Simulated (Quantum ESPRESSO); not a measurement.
# CO2 (Cmce): Raman and infrared activity

Aim: Raman and infrared lines of CO2 (Cmce).

Method: DFT LDA, scalar-relativistic, plane waves, PseudoDojo norm-conserving pseudopotentials, in Quantum ESPRESSO 8.0 development, patched.

### Step 1. The structure

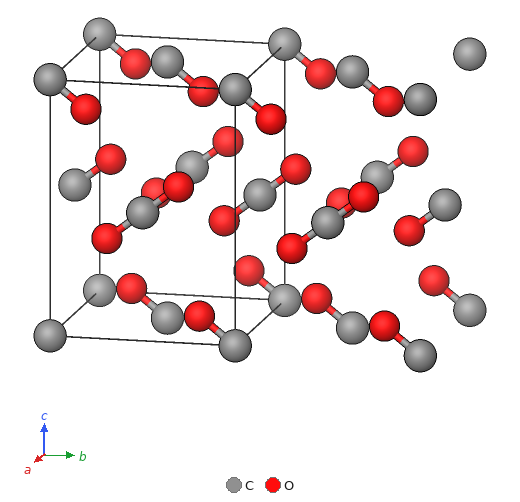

Start, viewed slightly off an axis; carbon grey, oxygen red. 1×2×1 cells are drawn. This picture shows the conventional cell, with its axes. Bonds to atoms that aren't drawn are left out. Some periodic images of atoms are drawn too.

### Step 2. A first look

A cheap run with smearing and empty bands tells whether the crystal has a gap, which decides between fixed occupations and smearing later on.

Contents of probe.in:

```
 &control
    calculation='scf',
    prefix='x',
    outdir='./tmp',
    pseudo_dir='./pseudo',
    tprnfor=.true.,
    tstress=.true.,
    verbosity='high',
 /
 &system
    ibrav=0,
    nat=6,
    ntyp=2,
    ecutwfc=84.0,
    occupations='smearing',
    smearing='gaussian',
    degauss=0.01,
 /
 &electrons
    conv_thr=1.0d-07,
    mixing_beta=0.7,
    electron_maxstep=100,
 /
ATOMIC_SPECIES
 C      12.0110  C.upf
 O      15.9990  O.upf
CELL_PARAMETERS angstrom
     2.635911230   -2.387378120    0.000000000
     2.635911230    2.387378120    0.000000000
     0.000000000    0.000000000    6.587174910
ATOMIC_POSITIONS crystal
 C      0.000000000   0.000000000   0.000000000
 C      0.500000000   0.500000000   0.500000000
 O      0.806508570   0.193491430   0.891843390
 O      0.193491430   0.806508570   0.108156610
 O      0.693491430   0.306508570   0.391843390
 O      0.306508570   0.693491430   0.608156610
K_POINTS automatic
 6 6 4 0 0 0
```

Started as:

```
$ OMP_NUM_THREADS=1 mpirun -n 4 pw.x -nk 4 -in probe.in > probe.out
```

The program printed:

```text
[banners, grids, parts of the stress and lines that vanish by symmetry left out]
Program PWSCF v.8.0dev
     Message from routine setup:
     using ibrav=0 with symmetry is DISCOURAGED, use correct ibrav instead
[...]
kinetic-energy cutoff     =      84.0000  Ry
     charge density cutoff     =     336.0000  Ry
     scf convergence threshold =      1.0E-07
[...]
Exchange-correlation= SLA-PW-NOGX-NOGC
                           (   1   4   0   0   0   0   0)
[...]
8 Sym. Ops., with inversion, found ( 4 have fractional translation)
[...]
(     0          1          0      )
                  (     0          0          1      )
[...]
(  0.0000000  1.0000000  0.0000000 )
                  (  0.0000000  0.0000000  1.0000000 )
[...]
(     0         -1          0      )       (  0.5000000 )
[...]
number of k points=    39  Gaussian smearing, width (Ry)=  0.0100
[...]
End of self-consistent calculation
[...]
the Fermi energy is     0.4787 ev
!    total energy              =    -156.05402268 Ry
[...]
convergence has been achieved in  10 iterations
[...]
atom    1 type  1   force =     0.00000000   -0.00000000   -0.00000000
     atom    2 type  1   force =    -0.00000000    0.00000000   -0.00000000
     atom    3 type  2   force =    -0.00000000   -0.01553250    0.01260911
     atom    4 type  2   force =     0.00000000    0.01553250   -0.01260911
     atom    5 type  2   force =     0.00000000    0.01553250    0.01260911
     atom    6 type  2   force =    -0.00000000   -0.01553250   -0.01260911
[...]
Total force =     0.040012     Total SCF correction =     0.000074
[...]
total   stress  (Ry/bohr**3)                   (kbar)     P=      -27.14
[...]
XML data file, charge density, pseudopotentials, collected wavefunctions

   JOB DONE.
```

The job ended after 21 s (4 MPI ranks of Arm Neoverse V2, shared host).

This step gave:

```
volume per atom   : 13.82 Å³
pressure          : -2.714 GPa
gap on the k-mesh : 6.367 eV
```

A gap of 6.4 eV opens on this mesh, so the crystal is taken as an insulator; the start stands at -2.7 GPa.

### Step 3. Relaxing the cell and atoms

The relaxation runs at a cutoff a fifth above that of the response, since stress converges more slowly with the basis than frequencies do. Forces and stress are brought to rest with tight thresholds.

relax.in, as its differences from probe.in of step 2:

```diff
@@ -1,3 +1,3 @@
  &control
-    calculation='scf',
+    calculation='vc-relax',
     prefix='x',
@@ -7,3 +7,5 @@
     tstress=.true.,
-    verbosity='high',
+    forc_conv_thr=2.0d-05,
+    etot_conv_thr=1.0d-07,
+    nstep=40,
  /
@@ -13,11 +15,15 @@
     ntyp=2,
-    ecutwfc=84.0,
-    occupations='smearing',
-    smearing='gaussian',
-    degauss=0.01,
+    ecutwfc=101,
+    occupations='fixed',
+    nbnd=18,
  /
  &electrons
-    conv_thr=1.0d-07,
+    conv_thr=1.0d-11,
     mixing_beta=0.7,
     electron_maxstep=100,
+ /
+ &ions
+ /
+ &cell
+    press_conv_thr=0.2,
  /
```

Started as:

```
$ OMP_NUM_THREADS=1 mpirun -n 4 pw.x -nk 4 -in relax.in > relax.out
```

The program printed:

```text
[banners, grids, parts of the stress and lines that vanish by symmetry left out]
[banner, memory and clock lines left out]
Program PWSCF v.8.0dev

[...]
kinetic-energy cutoff     =     101.0000  Ry
     charge density cutoff     =     404.0000  Ry
     scf convergence threshold =      1.0E-11
[...]
energy convergence thresh.=      1.0E-07
     force convergence thresh. =      2.0E-05
     press convergence thresh. =      2.0E-01
     Exchange-correlation= SLA-PW-NOGX-NOGC
                           (   1   4   0   0   0   0   0)
[...]
8 Sym. Ops., with inversion, found ( 4 have fractional translation)
[...]
number of k points=    39
[...]
c_bands: 1 eigenvalues not converged on the other pools
[...]
End of self-consistent calculation
[...]
highest occupied, lowest unoccupied level (ev):    -1.7527    4.6147
!    total energy              =    -156.05413428 Ry
[...]
convergence has been achieved in  13 iterations
[...]
atom    1 type  1   force =    -0.00000000    0.00000000    0.00000000
     atom    2 type  1   force =     0.00000000   -0.00000000    0.00000000
     atom    3 type  2   force =    -0.00000000   -0.01554207    0.01261859
     atom    4 type  2   force =    -0.00000000    0.01554207   -0.01261859
     atom    5 type  2   force =     0.00000000    0.01554207    0.01261859
     atom    6 type  2   force =    -0.00000000   -0.01554207   -0.01261859
     Total force =     0.040039     Total SCF correction =     0.000002
[...]
total   stress  (Ry/bohr**3)                   (kbar)     P=      -26.61
[...]
number of bfgs steps    =   0
[...]
CELL_PARAMETERS (angstrom)
[...]
ATOMIC_POSITIONS (crystal)
C               -0.0000000000        0.0000000000        0.0000000000
C                0.5000000000        0.5000000000        0.5000000000
O                0.8082310684        0.1917689316        0.8928570981
O                0.1917689316        0.8082310684        0.1071429019
[...]
New effective cutoffs (rho, wfc):  409.08  102.32
[...]
End of self-consistent calculation
[...]
highest occupied, lowest unoccupied level (ev):    -1.6973    4.8485
!    total energy              =    -156.05248216 Ry
[...]
convergence has been achieved in  10 iterations
[...]
atom    1 type  1   force =     0.00000000   -0.00000000    0.00000000
     atom    2 type  1   force =     0.00000000    0.00000000    0.00000000
     atom    3 type  2   force =     0.00000000    0.04382669   -0.03313168
     atom    4 type  2   force =     0.00000000   -0.04382669    0.03313168
     atom    5 type  2   force =    -0.00000000   -0.04382669   -0.03313168
     atom    6 type  2   force =    -0.00000000    0.04382669    0.03313168
     Total force =     0.109882     Total SCF correction =     0.000004
[...]
total   stress  (Ry/bohr**3)                   (kbar)     P=       31.32
[...]
number of bfgs steps    =   1
[...]
CELL_PARAMETERS (angstrom)
[...]
ATOMIC_POSITIONS (crystal)
[...]
New effective cutoffs (rho, wfc):  405.56  101.42
[...]
End of self-consistent calculation
[...]
highest occupied, lowest unoccupied level (ev):    -1.7345    4.6927
!    total energy              =    -156.05468576 Ry
[...]
convergence has been achieved in   9 iterations
[...]
atom    1 type  1   force =     0.00000000    0.00000000    0.00000000
[...]
number of bfgs steps    =  26
[...]
highest occupied, lowest unoccupied level (ev):    -0.7203    5.7977
!    total energy              =    -156.05757224 Ry
[...]
convergence has been achieved in   7 iterations
[...]
Total force =     0.000343     Total SCF correction =     0.000001
[...]
total   stress  (Ry/bohr**3)                   (kbar)     P=       -0.21
[...]
number of bfgs steps    =  27
[...]
highest occupied, lowest unoccupied level (ev):    -0.7182    5.8009
!    total energy              =    -156.05757262 Ry
[...]
convergence has been achieved in   7 iterations
[...]
Total force =     0.000258     Total SCF correction =     0.000002
[...]
total   stress  (Ry/bohr**3)                   (kbar)     P=       -0.14
[...]
number of bfgs steps    =  28
[...]
New effective cutoffs (rho, wfc):  455.60  114.12
[...]
highest occupied, lowest unoccupied level (ev):    -0.7166    5.8028
!    total energy              =    -156.05757271 Ry
[...]
convergence has been achieved in   8 iterations
[...]
Total force =     0.000139     Total SCF correction =     0.000000
[...]
total   stress  (Ry/bohr**3)                   (kbar)     P=       -0.07
[...]
number of bfgs steps    =  29
[...]
CELL_PARAMETERS (angstrom)
[...]
ATOMIC_POSITIONS (crystal)
[...]
New effective cutoffs (rho, wfc):  455.74  114.15
[...]
End of self-consistent calculation
[...]
highest occupied, lowest unoccupied level (ev):    -0.7152    5.8041
!    total energy              =    -156.05757275 Ry
[...]
convergence has been achieved in   6 iterations
[...]
atom    5 type  2   force =     0.00000000    0.00000673    0.00000478
     atom    6 type  2   force =     0.00000000   -0.00000673   -0.00000478
     Total force =     0.000017     Total SCF correction =     0.000001
[...]
total   stress  (Ry/bohr**3)                   (kbar)     P=       -0.01
[...]
bfgs converged in  32 scf cycles and  30 bfgs steps
[...]
End of BFGS Geometry Optimization
     Final enthalpy           =    -156.0575727455 Ry
     File ./tmp/x.bfgs deleted, as requested
[...]
CELL_PARAMETERS (angstrom)
[...]
ATOMIC_POSITIONS (crystal)
[...]
O                0.7036548131        0.2963451869        0.3910559666
O                0.2963451869        0.7036548131        0.6089440334
[...]
Final scf calculation at the relaxed structure.
[...]
kinetic-energy cutoff     =     101.0000  Ry
     charge density cutoff     =     404.0000  Ry
     scf convergence threshold =      1.0E-13
[...]
press convergence thresh. =      2.0E-01
     Exchange-correlation= SLA-PW-NOGX-NOGC
                           (   1   4   0   0   0   0   0)
[...]
8 Sym. Ops., with inversion, found ( 4 have fractional translation)
[...]
number of k points=    39
[...]
c_bands:  1 eigenvalues not converged
     c_bands: 1 eigenvalues not converged on the other pools
[...]
End of self-consistent calculation
[...]
highest occupied, lowest unoccupied level (ev):    -0.7152    5.8041
!    total energy              =    -156.05755703 Ry
[...]
convergence has been achieved in  17 iterations
[...]
atom    1 type  1   force =     0.00000000    0.00000000    0.00000000
     atom    2 type  1   force =    -0.00000000   -0.00000000   -0.00000000
     atom    3 type  2   force =    -0.00000000   -0.00000495    0.00000387
     atom    4 type  2   force =    -0.00000000    0.00000495   -0.00000387
     atom    5 type  2   force =     0.00000000    0.00000495    0.00000387
     atom    6 type  2   force =     0.00000000   -0.00000495   -0.00000387
     Total force =     0.000013     Total SCF correction =     0.000000
[...]
total   stress  (Ry/bohr**3)                   (kbar)     P=       -0.00
[...]
XML data file, charge density, pseudopotentials, collected wavefunctions
```

The job ended after 12 min (4 MPI ranks).

The steps of the relaxation (22 of 33):

```
step  energy less that of the first step (eV)  largest force (eV/Å)  volume (Å³)
   1                                   0.0000                0.5147        82.91
   3                                  -0.0075                0.1009        82.53
   4                                  -0.0103                0.1089        82.13
   6                                  -0.0202                0.0995        80.63
   7                                  -0.0280                0.0910        79.31
   9                                  -0.0447                0.0500        74.54
  10                                  -0.0453                0.0122        73.46
  12                                  -0.0455                0.0040        73.70
  13                                  -0.0457                0.0092        73.81
  15                                  -0.0463                0.0205        73.91
  16                                  -0.0464                0.0184        73.79
  18                                  -0.0465                0.0120        73.54
  19                                  -0.0465                0.0118        73.45
  21                                  -0.0467                0.0097        73.44
  22                                  -0.0467                0.0044        73.59
  24                                  -0.0468                0.0017        73.74
  25                                  -0.0468                0.0013        73.75
  27                                  -0.0468                0.0028        73.76
  28                                  -0.0468                0.0039        73.76
  30                                  -0.0468                0.0033        73.72
  31                                  -0.0468                0.0018        73.71
  33                                  -0.0466                0.0002        73.70
```

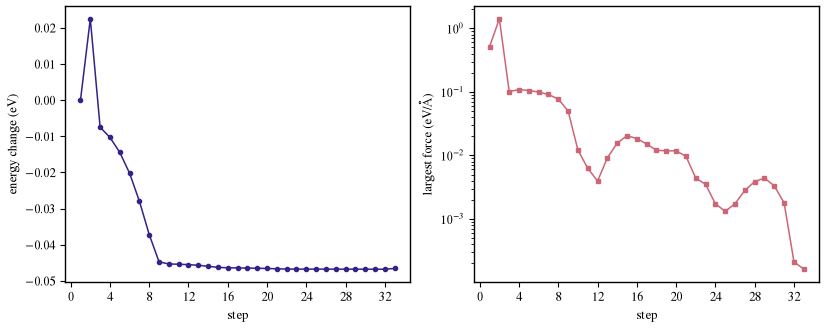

Energy and largest force along the relaxation.

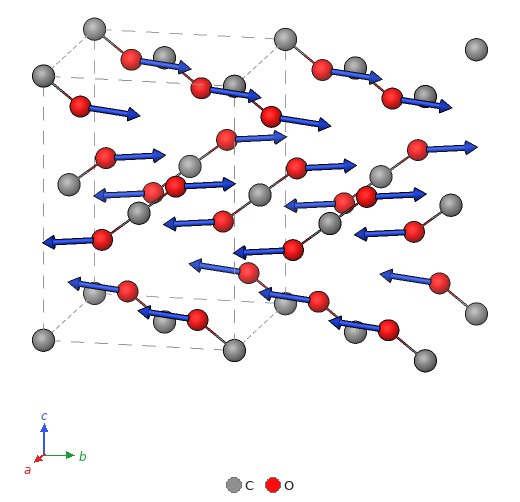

Displacements in the relaxation, exaggerated, measured against the changing cell; the longest in the cell stands for 0.05 Å. Bonds to atoms that aren't drawn are left out. 1×2×1 conventional cells are drawn. Some periodic images of atoms are drawn too.

```
conventional cell, symmetrised  before  after   change
                         a (Å)   5.272  5.132   -2.7 %
                         b (Å)   4.775  4.639   -2.8 %
                         c (Å)   6.587  6.192   -6.0 %
              volume (Å³/atom)   13.82  12.28  -11.1 %
```

The atoms that moved most (Å, as changes of fractional coordinates times the final cell):

```
atom     dx      dy      dz  length
  O3  0.000   0.047  -0.005   0.047
  O6  0.000   0.047   0.005   0.047
  O5  0.000  -0.047  -0.005   0.047
  O4  0.000  -0.047   0.005   0.047
```

Final coordinates:

```xyz
6
Lattice="2.5658 -2.3196 0.0000 2.5658 2.3196 0.0000 0.0000 0.0000 6.1919" Properties=species:S:1:pos:R:3 pbc="T T T"
C     0.0000    0.0000    0.0000
C     2.5658    0.0000    3.0960
O     2.5658   -1.3748    5.5174
O     2.5658    1.3748    0.6746
O     2.5658   -0.9448    2.4214
O     2.5658    0.9448    3.7705
```

The last row of the table of steps is pw.x's closing run on a basis chosen anew for the final cell, so its energy can jump.

Read from the output:

| Item | Value |
| --- | --- |
| volume per atom | 12.28 Å³ |
| pressure | -3.33e-4 GPa |
| gap on the k-mesh | 6.519 eV |

The volume changes by -11.1 % from the cell with which this run began.

### Step 4. Ground state

The response is built on this ground state, so it is converged far tighter than an energy would need. With a gap, occupations are fixed, which also allows the response to an electric field.

Contents of scf.in:

```
 &control
    calculation='scf',
    prefix='x',
    outdir='./tmp',
    pseudo_dir='./pseudo',
    tprnfor=.true.,
    tstress=.true.,
 /
 &system
    ibrav=0,
    nat=6,
    ntyp=2,
    ecutwfc=84.0,
    occupations='fixed',
    nbnd=18,
 /
 &electrons
    conv_thr=1.0d-12,
    mixing_beta=0.7,
    electron_maxstep=100,
 /
ATOMIC_SPECIES
 C      12.0110  C.upf
 O      15.9990  O.upf
CELL_PARAMETERS angstrom
     2.565803942   -2.319614416    0.000000000
     2.565803942    2.319614416    0.000000000
     0.000000000    0.000000000    6.191932786
ATOMIC_POSITIONS crystal
 C      0.000000000   0.000000000   0.000000000
 C      0.500000000   0.500000000   0.500000000
 O      0.796345187   0.203654813   0.891055967
 O      0.203654813   0.796345187   0.108944033
 O      0.703654813   0.296345187   0.391055967
 O      0.296345187   0.703654813   0.608944033
K_POINTS automatic
 8 8 4 0 0 0
```

Started as:

```
$ OMP_NUM_THREADS=1 mpirun -n 4 pw.x -nk 4 -in scf.in > scf.out
```

The program printed:

```text
[banners, grids, parts of the stress and lines that vanish by symmetry left out]
[banner, memory and clock lines left out]
Program PWSCF v.8.0dev

[...]
kinetic-energy cutoff     =      84.0000  Ry
     charge density cutoff     =     336.0000  Ry
     scf convergence threshold =      1.0E-12
[...]
Exchange-correlation= SLA-PW-NOGX-NOGC
                           (   1   4   0   0   0   0   0)
[...]
8 Sym. Ops., with inversion, found ( 4 have fractional translation)
[...]
number of k points=    63
[...]
c_bands:  1 eigenvalues not converged
     c_bands: 3 eigenvalues not converged on the other pools
[...]
End of self-consistent calculation
[...]
highest occupied, lowest unoccupied level (ev):    -0.7152    5.8041
!    total energy              =    -156.05744529 Ry
[...]
convergence has been achieved in  15 iterations
[...]
atom    1 type  1   force =     0.00000000    0.00000000   -0.00000000
     atom    2 type  1   force =     0.00000000    0.00000000    0.00000000
     atom    3 type  2   force =     0.00000000   -0.00000688    0.00000674
     atom    4 type  2   force =    -0.00000000    0.00000688   -0.00000674
     atom    5 type  2   force =    -0.00000000    0.00000688    0.00000674
     atom    6 type  2   force =     0.00000000   -0.00000688   -0.00000674
     Total force =     0.000019     Total SCF correction =     0.000000
[...]
total   stress  (Ry/bohr**3)                   (kbar)     P=       -0.58
[...]
XML data file, charge density, pseudopotentials, collected wavefunctions
```

The job ended after 38 s (4 MPI ranks; 2.6 min of CPU time).

Numbers from this step:

```yaml
pressure: -0.05800 GPa
```

The cell stands at -0.058 GPa, close enough for phonons.

(Part 1 of 3 ends here.)

[Host names and launcher messages were left out of these logs when they were recorded.]

[Logs are printed without paths, hosts, clocks, repeated set-up lines and the standing remarks that a program may print on its own settings, such as how far it seeks lower states.]

[Hosts, paths, dates, database ids (printed as entryN), source tags and the programs' standing remarks are cut or masked in the printed files.]
